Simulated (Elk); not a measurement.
# Which kernel shows the exciton? All-electron spectra of CaS (Oldhamite), part 2 of 2

Wanted: ε₂ and ε(0) of CaS (Oldhamite) at five levels, with cost.

Elk 11.2.3 (patched build); PBE with a scissors shift, linear response and BSE, all-electron APW+lo. Known limits of the many-body steps: not at the basis limit; coarse k mesh; bindings not settled in the k mesh.

So far. Step 8 (Adiabatic LDA kernel): ε(0) = 4.60, tallest peak 6.79 at 8.52 eV. Step 10 (BSE): ε(0) = 4.05, tallest peak 7.64 at 3.71 eV; lowest state 3.571 eV.

The database entry behind the starting cell differs from later determinations by our own check (0.1 to 0.3 % short, probably kX units), so it need not match the best structure at ambient conditions.

**11. BSE, triplet (no exchange term)**

Level of this step: Bethe-Salpeter equation on PBE with a scissors shift, all-electron APW+lo (Elk).

Input file elk.in:

```
tasks
  185
  186
  187

xctype
  20

rgkmax
  8.5

gmaxvr
  18.0

lmaxapw
  10

lmaxo
  8

nxlo
  2

lorbcnd
  .true.

autolinengy
  .true.

tshift
  .false.

ngridk
  4 4 4

vkloff
  0.05 0.15 0.25

nempty
  10

swidth
  0.00551

scissor
  0.03584

gmaxrf
  2.5

wplot
  262 100 0
  0.0 0.4826

optcomp
  1 1
  2 2
  3 3

nvbse
  3

ncbse
  3

hxbse
  .false.

sppath
  './'

avec
  -0.0000000000 5.3724913723 5.3724913723
  5.3724913723 -0.0000000000 5.3724913723
  5.3724913723 5.3724913723 -0.0000000000

atoms
  2
  'Ca.in'
  1
  0.0000000000 0.0000000000 0.0000000000
  'S.in'
  1
  0.5000000000 0.5000000000 0.5000000000
```

Run with:

```console
> OMP_NUM_THREADS=4 elk > log
```

Numbers of over 12 decimals in the logs are rounded to 6 here.

What it wrote:

```text
┌─────────────────────────────────┐
│ Elk code version 11.2.3 started │
└─────────────────────────────────┘

Info(readinput): the functional depends on the density's gradient
 muffin-tin radial points multiplied by    2.00000
 (not where nrmtscf is given)

┌────────────────────┐
│ Current task : 185 │
└────────────────────┘

Info(writehmlbse): setting up BSE Hamiltonian matrix
Info(hmldbse): 1 of 64 k-points
Info(hmldbse): 2 of 64 k-points
[... further progress lines ...]

Info(writehmlbse): BSE Hamiltonian matrix written to HMLBSE.OUT

┌────────────────────┐
│ Current task : 186 │
└────────────────────┘
Info(writeevbse): diagonalising the BSE Hamiltonian matrix

Info(writeevbse):
 BSE eigenvectors and eigenvalues written to EVBSE.OUT
 BSE eigenvalues written to EIGVAL_BSE.OUT

┌────────────────────┐
│ Current task : 187 │
└────────────────────┘

Info(dielectric_bse):
 dielectric tensor written to EPSILON_BSE_ij.OUT
 for components
  i = 1, j = 1
  i = 2, j = 2
  i = 3, j = 3

┌──────────────────┐
│ Elk code stopped │
└──────────────────┘
```

It took 30 s on 4 threads of Arm Neoverse V1, shared host; peak memory 0.14 GiB; 2.1 min of CPU time.

The lowest triplet lies at 3.528 eV; without spin-orbit coupling triplets are dark, so no spectrum is read.

**12. BSE, no direct term**

Edit elk.in of step 11 so:

```diff
@@ -65,3 +65,3 @@
 
-hxbse
+hdbse
   .false.
```

Run with:

```console
> OMP_NUM_THREADS=4 elk > log
```

What it wrote:

```text
┌─────────────────────────────────┐
│ Elk code version 11.2.3 started │
└─────────────────────────────────┘

Info(readinput): the functional depends on the density's gradient
 muffin-tin radial points multiplied by    2.00000
 (not where nrmtscf is given)

┌────────────────────┐
│ Current task : 185 │
└────────────────────┘

Info(writehmlbse): setting up BSE Hamiltonian matrix
Info(hmlxbse): 1 of 64 k-points
Info(hmlxbse): 2 of 64 k-points
[... further progress lines ...]

Info(writehmlbse): BSE Hamiltonian matrix written to HMLBSE.OUT

┌────────────────────┐
│ Current task : 186 │
└────────────────────┘
Info(writeevbse): diagonalising the BSE Hamiltonian matrix

Info(writeevbse):
 BSE eigenvectors and eigenvalues written to EVBSE.OUT
 BSE eigenvalues written to EIGVAL_BSE.OUT

┌────────────────────┐
│ Current task : 187 │
└────────────────────┘

Info(dielectric_bse):
 dielectric tensor written to EPSILON_BSE_ij.OUT
 for components
  i = 1, j = 1
  i = 2, j = 2
  i = 3, j = 3

┌──────────────────┐
│ Elk code stopped │
└──────────────────┘
```

Elapsed: 11 s, on 4 threads; peak memory 0.14 GiB; 54 s of CPU time.

ε(0) = 3.43, tallest peak 6.41 at 6.92 eV; lowest state 4.186 eV.

**13. BSE, fewer transitions**

Edit elk.in of step 12 so:

```diff
@@ -60,9 +60,6 @@
 nvbse
-  3
+  2
 
 ncbse
-  3
-
-hdbse
-  .false.
+  2
```

Run with:

```console
> OMP_NUM_THREADS=4 elk > log
```

What it wrote:

```text
┌─────────────────────────────────┐
│ Elk code version 11.2.3 started │
└─────────────────────────────────┘

Info(readinput): the functional depends on the density's gradient
 muffin-tin radial points multiplied by    2.00000
 (not where nrmtscf is given)

┌────────────────────┐
│ Current task : 185 │
└────────────────────┘

Info(writehmlbse): setting up BSE Hamiltonian matrix
Info(hmlxbse): 1 of 64 k-points
Info(hmlxbse): 2 of 64 k-points
[... further progress lines ...]

Info(writehmlbse): BSE Hamiltonian matrix written to HMLBSE.OUT

┌────────────────────┐
│ Current task : 186 │
└────────────────────┘
Info(writeevbse): diagonalising the BSE Hamiltonian matrix

Info(writeevbse):
 BSE eigenvectors and eigenvalues written to EVBSE.OUT
 BSE eigenvalues written to EIGVAL_BSE.OUT

┌────────────────────┐
│ Current task : 187 │
└────────────────────┘

Info(dielectric_bse):
 dielectric tensor written to EPSILON_BSE_ij.OUT
 for components
  i = 1, j = 1
  i = 2, j = 2
  i = 3, j = 3

┌──────────────────┐
│ Elk code stopped │
└──────────────────┘
```

Wall time 29 s (4 threads); peak memory 0.13 GiB; 2 min of CPU time.

ε(0) = 3.33, tallest peak 7.03 at 3.71 eV; lowest state 3.577 eV.

**14. BSE, beyond Tamm-Dancoff**

Edit elk.in of step 13 so:

```diff
@@ -60,6 +60,9 @@
 nvbse
-  2
+  3
 
 ncbse
-  2
+  3
+
+bsefull
+  .true.
```

Run with:

```console
> OMP_NUM_THREADS=4 elk > log
```

What it wrote:

```text
┌─────────────────────────────────┐
│ Elk code version 11.2.3 started │
└─────────────────────────────────┘

Info(readinput): the functional depends on the density's gradient
 muffin-tin radial points multiplied by    2.00000
 (not where nrmtscf is given)

┌────────────────────┐
│ Current task : 185 │
└────────────────────┘

Info(writehmlbse): setting up BSE Hamiltonian matrix
Info(hmlxbse): 1 of 64 k-points
Info(hmlxbse): 2 of 64 k-points
[... further progress lines ...]

Info(writehmlbse): BSE Hamiltonian matrix written to HMLBSE.OUT

┌────────────────────┐
│ Current task : 186 │
└────────────────────┘
Info(writeevbse): diagonalising the BSE Hamiltonian matrix

Info(writeevbse):
 BSE eigenvectors and eigenvalues written to EVBSE.OUT
 BSE eigenvalues written to EIGVAL_BSE.OUT

┌────────────────────┐
│ Current task : 187 │
└────────────────────┘

Info(dielectric_bse):
 dielectric tensor written to EPSILON_BSE_ij.OUT
 for components
  i = 1, j = 1
  i = 2, j = 2
  i = 3, j = 3

┌──────────────────┐
│ Elk code stopped │
└──────────────────┘
```

It took 66 s on 4 threads; peak memory 0.17 GiB.

ε(0) = 4.06, tallest peak 7.71 at 3.71 eV; lowest state 3.570 eV.

**15. BSE, a keyword of another program**

Edit elk.in of step 14 so:

```diff
@@ -65,4 +65,4 @@
 
-bsefull
-  .true.
+nbandso
+  4
```

Run with:

```console
> OMP_NUM_THREADS=4 elk > log
```

What it wrote:

```text
┌─────────────────────────────────┐
│ Elk code version 11.2.3 started │
└─────────────────────────────────┘

Error(readinput): invalid block name : nbandso
```

The job ended after 0.01 s (4 threads; peak memory 0.05 GiB).

The run stopped with an error after 0.01 s.

The program's words: Error(readinput): invalid block name : nbandso

The fault put into this input: a keyword that this program doesn't know.

**16. The spectra together**

All on the shifted 4×4×4 mesh, broadened by 0.15 eV. Times are wall times on 4 threads of Arm Neoverse V1, shared host, good to a factor of about two. BSE times leave out the screening step.

```csv
level,ε(0),tallest peak (eV),height,lowest state (eV),binding (eV),time
independent particles,5.02,6.87,7.64,-,-,1.5 s
RPA with local fields,4.44,8.52,6.60,-,-,3.4 s
bootstrap kernel,5.03,5.71,8.01,-,-,3.5 s
adiabatic LDA kernel,4.60,8.52,6.79,-,-,5.1 s
BSE,4.05,3.71,7.64,3.571,0.606,39 s
"BSE, triplet (no exchange term)",-,-,-,3.528,0.649,30 s
"BSE, no direct term",3.43,6.92,6.41,4.186,-0.009,11 s
"BSE, fewer transitions",3.33,3.71,7.03,3.577,0.599,29 s
"BSE, beyond Tamm-Dancoff",4.06,3.71,7.71,3.570,0.606,66 s
```

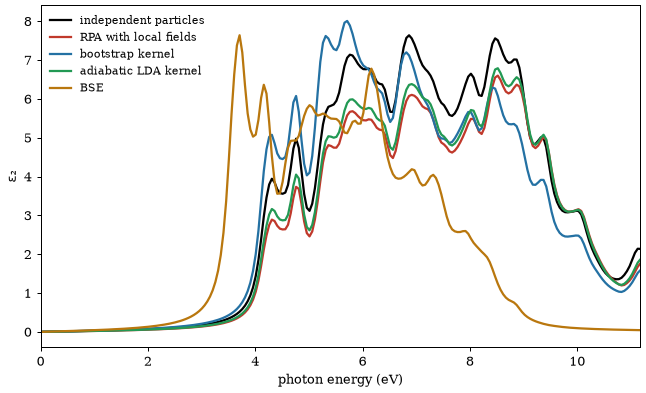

ε₂ at each level.

**17. Summary of results**

```yaml
pbe_gap: 2.35 eV
tb09_gap: 3.41 eV (loop not fully converged; the shift rests on it)
lowest_exciton_bse: 3.57 eV (not settled in the k mesh)
kernel_nearest_to_bse: bootstrap kernel
```

What this shows: Judged by the weight under ε₂ up to 1 eV above the direct gap, bootstrap kernel comes nearest to BSE (61 % of it); the others hold 48 % (independent particles), 39 % (adiabatic LDA kernel) and 36 % (RPA with local fields). BSE puts the lowest exciton at 3.57 eV, 0.61 eV under the least direct gap on this mesh; one mesh cell's Coulomb term is 0.64 eV, so the binding is not shown settled. Local fields lower ε(0) from 5.02 to 4.44. BSE gives 4.05 from its narrow window of bands, against 3.43 without the direct term. No kernel puts its tallest peak under the direct gap; smaller peaks under it are not judged by this test. The variant «triplet (no exchange term)» moves the lowest state by −0.043 eV. The variant «no direct term» moves the lowest state by +0.615 eV. The variant «fewer transitions» moves the lowest state by +0.007 eV. The variant «beyond Tamm-Dancoff» moves the lowest state by under 1 meV. The mesh is coarse, so peak shapes are jagged and only trends between levels carry over. The shifted mesh breaks the symmetry, so axes that should agree can differ.

[Paths, hosts, dates, memory and timing lines, banners, echoed tables and standing remarks are left out of the program output.]

[Logs are printed without paths, hosts, clocks, repeated set-up lines and the standing remarks that a program may print on its own settings, such as how far it seeks lower states.]

[Runs of the session that timed out or met a known fault of the program may be left out.]

[Hosts, paths, dates, database ids (printed as entryN), source tags and the programs' standing remarks are cut or masked in the printed files.]
